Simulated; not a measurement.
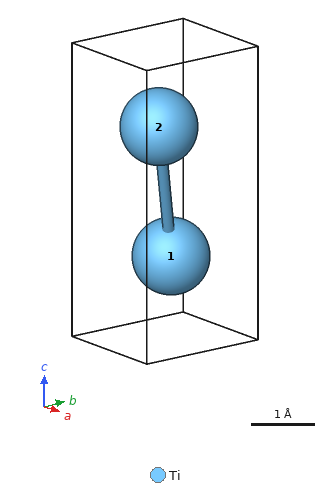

The structure as given in the input (ball-and-stick view of the cell of the calculation, seen slightly off an axis; atoms are numbered from 1 in the order of the input).

## Field-gradient calculation of Ti

System: Ti (P6₃/mmc, 2 atoms in the cell).
Method: DFT, PBE, PAW with the program's default frozen-core files, scalar-relativistic, no spin polarisation.

The structure derives from an entry of the Crystallography Open Database. Its volume is 1.06 times that of the source entry. It belongs to a series of runs on one base structure; here: volume scaled by 1.06, PAW files. Figures and captions count atoms from 1; the log counts them from 0 in places.

## Input
```yaml
crystal:
  lattice:
    - [3.0078556446, 0.0, 0.0]
    - [-1.5039278223, 2.6048793991, 0.0]
    - [0.0, 0.0, 4.7779056859]
  atoms:
    - { symbol: Ti, position: [0.3333333333, 0.6666666667, 0.25] }
    - { symbol: Ti, position: [0.6666666667, 0.3333333333, 0.75] }
kpoints:
  mp_grid: { grid: [13, 13, 7] }
scf:
  occupations: { method: fermi_dirac, width: 0.08 }
hamiltonian:
  xc: pbe
  pseudopotentials: { kind: paw }
output:
  forces: true
  stress: true
  eigenvalues: true
  efg: { contact_densities: true }
  write_density: true
  write_potential: true
  elf: true
  volumetric_format: npy
```

Machine: 1 thread of Intel Xeon (Granite Rapids), 64 GiB of memory available, shared host.

Launch command:
```bash
dft run input.yaml --threads 1 --pin off --max-ram 3072MiB --backend cpu --events-out ev --progress --plain --runs-dir out
```

## What the program printed
```
Engine: dft, x86_64-unknown-linux-gnu
Pseudopotentials: kind: paw
Pseudopotential: Ti, paw, valence charge 12, recommended cutoff 420 eV (normal), Ti.paw
Functional definition: PBE
  parameter kappa = 0.804
  parameter beta = 0.06672455060314922
  exchange = pbe_x(kappa = kappa, mu = beta*pi^2/3)
  correlation = pbe_c(beta = beta)
Crystal: 2 atoms, lattice volume = 37.435 Å³
Basis set: ecut = 420 eV, 711 PW (Γ), exchange–correlation on 48×48×64 points (8 copies of the dense FFT grid, shifted against one another)
Bands: 16, of which v1, the nominal top of the filled ones, is band 12 counted from 1 (11 counted from 0)
Symmetry: 24 space group operations
Space group: P63/mmc (ITA 194), of the structure as read, at distance tolerance 3.3e-5 Å
k-points: 84 of 1183
Non-local potential: Ti, projectors of the file, l = 0: 3, l = 1: 2, l = 2: 3, l = 3: 1
PAW form: soft (Blöchl's): semilocal exchange-correlation on the pseudo side does not see the compensation charge
PAW one-centre angular grid: Ti, 590 points (default); XC on 64 Gauss nodes
Initial density: superposition of atomic densities (neutral atoms: chi_scale 0, normalization atom), corrected by the library's trained network
Initial wavefunctions: pseudopotential atomic-orbital guess
Functional: x = pbe(κ = 0.804, μ = 0.2195149727645171), c = pbe(β = 0.06672455060314922)
SCF iter   1: F=—  HF=-4999.294671 eV  |F-HF|=—  |Δ(HF+E_count)|=         —  Δρ=4.49e-3  dr2=3.88e-3  ethr=1.77e-3  ⟨swp⟩=3.8  Hψ=5447  notcnv=0
preconditioner: auto → none  [metal: Δε(μ)=0.007 eV  Ē_g=2.660 eV  σ=0.080 eV  W_gap=0.02  n_scr=8 (ndim 8)  ℏωp=17.2 eV  f_vac=0.000  D(μ)=2.31/eV (n_scr^D=22)  sad-step TF]
SCF iter   2: F=—  HF=-4999.294000 eV  |F-HF|=—  |Δ(HF+E_count)|=   6.71e-4  Δρ=2.19e-3  dr2=9.90e-4  ethr=1.62e-5  ⟨swp⟩=1.0  Hψ=2016  notcnv=0
SCF iter   3: F=—  HF=-4999.294191 eV  |F-HF|=—  |Δ(HF+E_count)|=   1.91e-4  Δρ=3.03e-4  dr2=1.60e-5  ethr=4.13e-6  ⟨swp⟩=2.3  Hψ=1868  notcnv=0
SCF iter   4: F=—  HF=-4999.294284 eV  |F-HF|=—  |Δ(HF+E_count)|=   9.35e-5  Δρ=6.48e-5  dr2=1.36e-6  ethr=6.66e-8  ⟨swp⟩=2.9  Hψ=2582  notcnv=0
iter 5 did not close the SCF: its close was put off for the readings that it lacked (scf_convergence_deferred on its scf_iter line)
SCF iter   5: F=-4999.294284 eV  HF=-4999.294284 eV  |F-HF|=7.14e-9  |Δ(HF+E_count)|=   4.18e-7  Δρ=9.29e-6  dr2=2.54e-8  ethr=5.68e-9  ⟨swp⟩=2.6  Hψ=2537  notcnv=0
SCF iter   6: F=-4999.294284 eV  HF=-4999.294284 eV  |F-HF|=5.18e-11  |Δ(HF+E_count)|=   1.11e-9  Δρ=5.96e-7  dr2=5.92e-11  ethr=1.06e-10  ⟨swp⟩=4.2  Hψ=6611  notcnv=0
SCF 1 converged in 6 iterations: F = -4999.294284 eV  dr2 = 5.92e-11
  greatest PAW one-centre occupation: 0.999 electrons in one spin orbital (limit 2), on the Ti atom at site 1 (counted from 0), in its partial waves of l = 0
SCF converged after 6 iterations
Free energy (F): -4999.294284 eV
Harris-Foulkes:  -4999.294284 eV  (|F-HF|=5.18e-11)
Internal energy: -4999.242470 eV  (E = F + TS)
E sigma→0 (E₀):  -4999.268377 eV
Entropy (-TS):   -0.051814 eV (-25.907 meV/atom)
Fermi energy:    12.229100 eV
--- Per-component energies (eV) ---
  E_band       = -343.935107
  E_kinetic    = 540.976007
  E_local      = -1707.327339  (includes V_loc(G=0)·N_el)
  E_nonlocal   = 15.927477
  E_hartree    = 694.740075
  E_xc         = -193.661773
  E_vxc        = -242.144612  (∫ρ·V_xc dr)
  E_paw        = -2094.608470  (= ΣΔE_a)
  E_vpaw       = -340.846810  (= ΣTr[D̂ρ^β])
  E_aug_tail   = 0.000246  (compensation charges beyond the density's cutoff)
  E_ewald      = -2255.288693
  E_smearing   = -0.051814  (= −TS)
  E_closure    = -0.000000  (closes the sum)
  Σ components = -4999.294284   (vs F -4999.294284, Δ=0.00e0)
--- Forces (eV/Å), atoms counted from 1 ---
  atom   1  Ti     0.00000000    -0.00000000     0.00000000
  atom   2  Ti    -0.00000000     0.00000000     0.00000000
  max |Σ_I F_I| component: 3.70e-17 eV/Å
--- Stress (GPa, compression-positive) ---
       -6.944127      -0.000000       0.000000
       -0.000000      -6.944127       0.000000
        0.000000       0.000000      -7.402956
  P = ⅓ Tr σ = -7.0971 GPa (-70.971 kbar)
--- PAW observables at the nuclei: V_zz in 10²¹ V/m², potentials from the cell's mean, atoms counted from 1 ---
  atom   1  Ti V_zz =    +1.582184   η = 0.0000   by run symmetry: allowed
            electrostatic potential = -2529.817537 V   contact ρ = 56790.522519 e/Å³
  atom   2  Ti V_zz =    +1.582184   η = 0.0000   by run symmetry: allowed
            electrostatic potential = -2529.817537 V   contact ρ = 56790.522519 e/Å³
--- Band table (eV; the first three rows and the last of 84) ---
  k-point 0: bands = ["-44.7028", "-44.6026", "-21.2234", "-20.7165", "-20.7165", "-20.6697", "-20.6370", "-20.6370", "6.2294", "9.7299", "12.8027", "12.9771", "12.9771", "13.0573", "13.4191", "13.4191"]
  k-point 1: bands = ["-44.6979", "-44.6076", "-21.1969", "-20.7126", "-20.7126", "-20.6981", "-20.6410", "-20.6410", "6.3894", "9.6131", "12.5654", "12.9101", "12.9101", "12.9723", "13.3383", "13.3383"]
  k-point 2: bands = ["-44.6841", "-44.6216", "-21.1221", "-20.7770", "-20.7016", "-20.7016", "-20.6521", "-20.6521", "6.8530", "9.1750", "12.2385", "12.7438", "12.8326", "12.8326", "13.1530", "13.1530"]
  k-point 83: bands = ["-44.5945", "-44.5923", "-21.0772", "-21.0719", "-20.9398", "-20.9025", "-20.7520", "-20.7441", "10.8906", "10.9105", "11.3497", "11.4853", "11.9661", "12.0751", "13.6553", "13.9590"]
```

## File rho_z.tsv
```
# z_ang	rho[e/angstrom^3]
# format = dft-planar-average/11
# lattice	3.007855645	0.000000000	0.000000000
# lattice	-1.503927822	2.604879399	0.000000000
# lattice	0.000000000	0.000000000	4.777905686
# sites	2
# site	22	0.000000000	1.736586266	1.194476421
# site	22	1.503927822	0.868293133	3.583429264
0.000000	1.744477e-1
0.149310	1.811578e-1
0.298619	2.070424e-1
0.447929	2.824392e-1
0.597238	4.602177e-1
0.746548	7.543668e-1
0.895857	1.090045e0
1.045167	1.346456e0
1.194476	1.439780e0
1.343786	1.346456e0
1.493096	1.090045e0
1.642405	7.543668e-1
1.791715	4.602177e-1
1.941024	2.824392e-1
2.090334	2.070424e-1
2.239643	1.811578e-1
2.388953	1.744477e-1
2.538262	1.811578e-1
2.687572	2.070424e-1
2.836882	2.824392e-1
2.986191	4.602177e-1
3.135501	7.543668e-1
3.284810	1.090045e0
3.434120	1.346456e0
3.583429	1.439780e0
3.732739	1.346456e0
3.882048	1.090045e0
4.031358	7.543668e-1
4.180667	4.602177e-1
4.329977	2.824392e-1
4.479287	2.070424e-1
4.628596	1.811578e-1
```

## File v_z.tsv
```
# z_ang	v_es[eV]	v_tot[eV]
# format = dft-planar-average/11
# xc	pbe
# density_cutoff_ev	1680
# datasets	Ti=:simpson_from_first_knot:soft
# lattice	3.007855645	0.000000000	0.000000000
# lattice	-1.503927822	2.604879399	0.000000000
# lattice	0.000000000	0.000000000	4.777905686
# sites	2
# site	22	0.000000000	1.736586266	1.194476421
# site	22	1.503927822	0.868293133	3.583429264
0.000000	1.225046e1	3.051359e0
0.149310	1.189428e1	2.705613e0
0.298619	1.062010e1	1.241985e0
0.447929	8.420104e0	-1.498753e0
0.597238	5.838058e0	-4.864151e0
0.746548	3.445381e0	-8.068336e0
0.895857	1.624903e0	-1.053806e1
1.045167	5.254997e-1	-1.205388e1
1.194476	1.611375e-1	-1.255443e1
1.343786	5.254997e-1	-1.205388e1
1.493096	1.624903e0	-1.053806e1
1.642405	3.445381e0	-8.068336e0
1.791715	5.838058e0	-4.864151e0
1.941024	8.420104e0	-1.498753e0
2.090334	1.062010e1	1.241985e0
2.239643	1.189428e1	2.705613e0
2.388953	1.225046e1	3.051359e0
2.538262	1.189428e1	2.705613e0
2.687572	1.062010e1	1.241985e0
2.836882	8.420104e0	-1.498753e0
2.986191	5.838058e0	-4.864151e0
3.135501	3.445381e0	-8.068336e0
3.284810	1.624903e0	-1.053806e1
3.434120	5.254997e-1	-1.205388e1
3.583429	1.611375e-1	-1.255443e1
3.732739	5.254997e-1	-1.205388e1
3.882048	1.624903e0	-1.053806e1
4.031358	3.445381e0	-8.068336e0
4.180667	5.838058e0	-4.864151e0
4.329977	8.420104e0	-1.498753e0
4.479287	1.062010e1	1.241985e0
4.628596	1.189428e1	2.705613e0
```

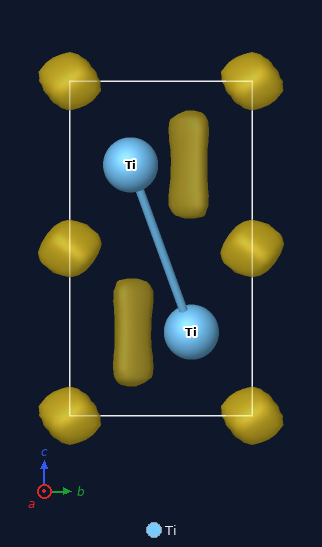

Isosurface of the electron localisation function at 0.65 (yellow), seen along the a axis. Only the valence region is drawn (cores and ρ < 0.01 e/Å³ removed). Sticks mark near contacts. The outline is the cell set on symmetry axes. Profiles from the grid: Ti–Ti (2.95 Å): the ELF is about 0.25 at the midpoint (no shared electron pair). Ti–Ti (3.01 Å): the ELF is about 0.30 at the midpoint (no localised pair between them). Core electrons are frozen (PAW), so the fields are smoothed inside the atomic spheres.

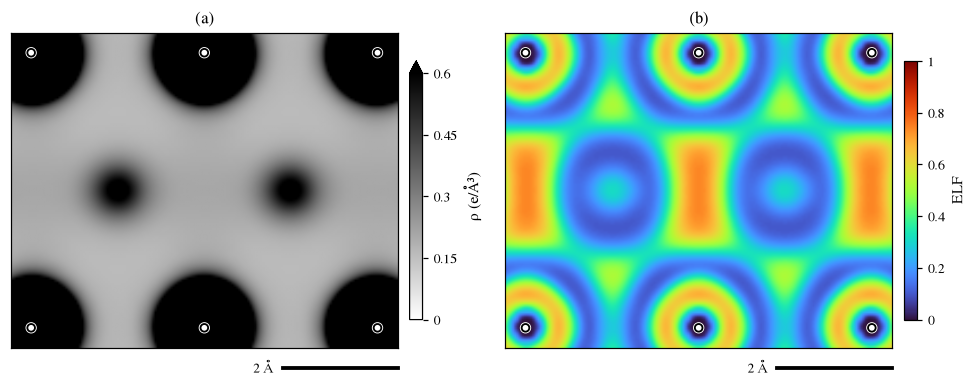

(a) valence charge density (pseudo); (b) electron localisation function on the (100) plane of the conventional cell. Circles mark the nuclei in the plane (Ti). Atoms in the plane: Ti. Ti–Ti (3.01 Å): the density is about 0.17 e/Å³ at the midpoint; the ELF is about 0.30 at the midpoint; no localised pair between them. Away from the nuclei the density in this plane falls to 0.16 e/Å³ at its lowest. The strong features right at Ti lie inside the PAW spheres (semicore, d or f shells) and say nothing about bonding.

## Summary

```tsv
quantity	value
outcome	converged
space group (tolerance 0.01 Å)	P6₃/mmc (194)
electrons treated	24
free energy	−4999.2943 eV
Fermi energy	12.229 eV
pressure	−7.10 GPa
field gradient V_zz (10²¹ V/m²)	Ti 1.58, Ti 1.58
largest force (length of the vector)	under 0.001 eV/Å
wall time	2.1 s
peak memory	0.41 GiB
```

## Remarks

The cell is under a tension of 7.1 GPa at this level, so it is not at its equilibrium volume.
